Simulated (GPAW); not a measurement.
# The S K edge of BaS₃, by direction of the field

BaS₃ in the tetragonal space group P4̄2₁m, with a = 6.952 Å and c = 4.216 Å. Nearest to the absorbing atom are two S at 2.07 Å. The S K edge was computed with LDA in GPAW, from dipole transitions into the empty bands. One of the 16 atoms of the repeated cell carries a full core hole. Each line is drawn as a Gaussian of 0.9 eV full width that widens to 3.5 eV at 25 eV.

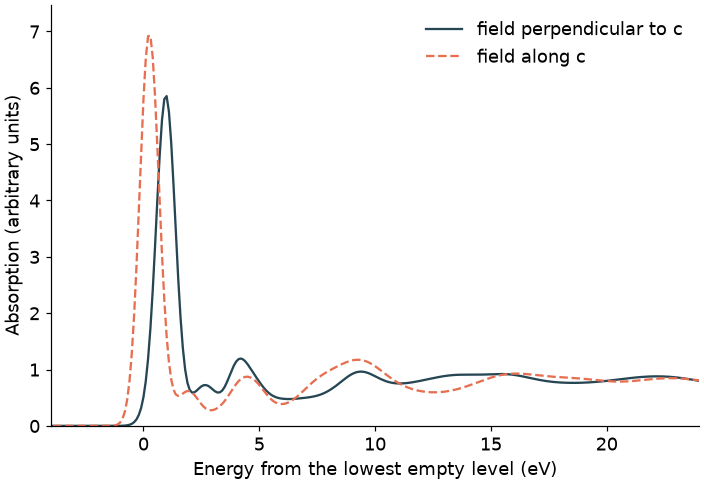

The highest maximum belongs to the field along c, at 0.3 eV; the curve for the field perpendicular to c peaks at 1.0 eV with 84 % of that height. The 1s level is round, so the dependence on direction comes from the empty p states alone. The crystal has two inequivalent S sites; this is the curve of one of them, while a measurement adds them all. The run says nothing on whether this crystal structure is the stable one.

Measured cost of the runs behind these results (GPAW, LDA, BaS3, cutoff 430 eV), all on 4 MPI ranks of Arm Neoverse V2, shared host:

| run | atoms | k-mesh | spectrum's k-mesh | empty bands | core hole | wall time |
| --- | --- | --- | --- | --- | --- | --- |
| SCF | 8 | 4×4×6 | – | – | – | 38 s |
| core-level spectrum | 16 | 3×3×3 | 4×4×4 | 244 | FCH | 15 min |
